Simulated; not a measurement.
Consider HfS2 (model structure).

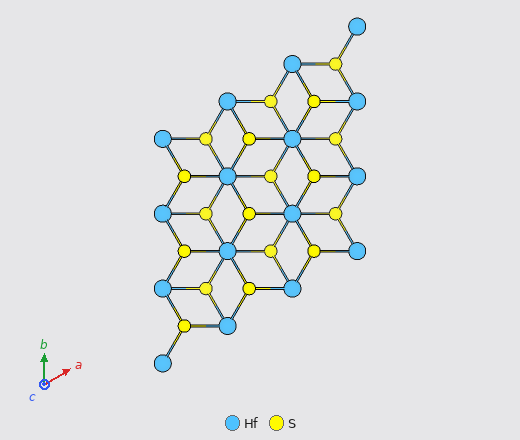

The structure (hafnium blue, sulfur yellow). 3×3×1 cells are drawn. Some periodic images of atoms are drawn too.

The cell holds 3 atoms: 1 Hf and 2 S. Its edges and angles: a = 3.654 Å, b = 3.654 Å, c = 17.890 Å, α = 90.0°, β = 90.0°, γ = 60.0°. All Ti replaced by Hf in a single layer of TiS2. Vacuum lies along c.

```xyz
3
Lattice="3.6538 -0.0001 0.0000 1.8270 3.1643 0.0000 0.0000 0.0000 17.8900" Properties=species:S:1:pos:R:3
Hf   -0.0018   -0.0011    8.9450
S     1.8246    1.0534   10.3895
S     3.6516    2.1081    7.5005
```

Computed with an electronic-structure code: DFT, PBE, plane waves, norm-conserving files, scalar-relativistic, independent-particle optical response without local fields. Settings: response mesh 18×18×1, line width 0.1 eV, cutoff 789.13 eV, fixed occupations, geometry relaxed. Values taken over the cell's volume include its vacuum. Excitons and phonon-assisted transitions are missing, and so are local fields; PBE gaps are as a rule too small, which pulls the onset down and the polarisability up.

Question: Predict the absorbance of the free sheet against photon energy.

Light drives vertical transitions, so the absorption sets in only above the least direct gap, 2.10 eV, apart from the broadening. The most distinct maxima of the absorbance of the free sheet, E ∥ x or y lie at 2.60, 5.35, 6.35, 8.80 and 9.80 eV, the highest at 2.6 eV. It passes 3 % of its top at 2.05 eV.

The absorbance of the free sheet, E ∥ x or y has structure finer than the step of the table below, so its rows give means over 1 eV, whole bins alone (the curve runs from 0 to 15 eV). Peaks (eV: height): 2.6: 20.7, 5.3: 18.4, 6.3: 18.4, 8.8: 12.1, 9.8: 11.6, 12.3: 8.84, 13.3: 9.31.

The absorbance of the free sheet, E ∥ x or y by photon energy; means over each step:

```tsv
photon energy (eV)	absorbance of the free sheet, E ∥ x or y (%)
1	0
2	3.48
3	10.2
4	3.48
5	8.94
6	15.2
7	13.3
8	9.39
9	9.95
10	9.89
11	6.37
12	7.20
13	7.46
14	6.34
```

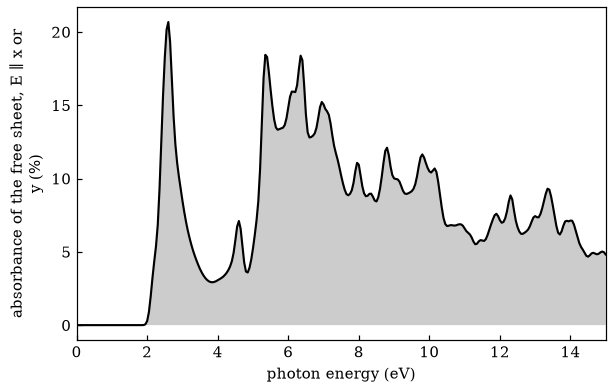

Absorbance of the free sheet, E ∥ x or y, plotted against photon energy.

The run (SCF and optical response, PBE, HfS2, 3 atoms, k-mesh 7×7×1, cutoff 789.1 eV, dense mesh 18×18×1) took 42 s on 4 threads of AMD EPYC 9R45 (Zen 5), shared host.

[Logs are printed without paths, hosts, clocks, repeated set-up lines and the standing remarks that a program may print on its own settings, such as how far it seeks lower states.]

[Hosts, paths, dates, database ids (printed as entryN), source tags and the programs' standing remarks are cut or masked in the printed files.]
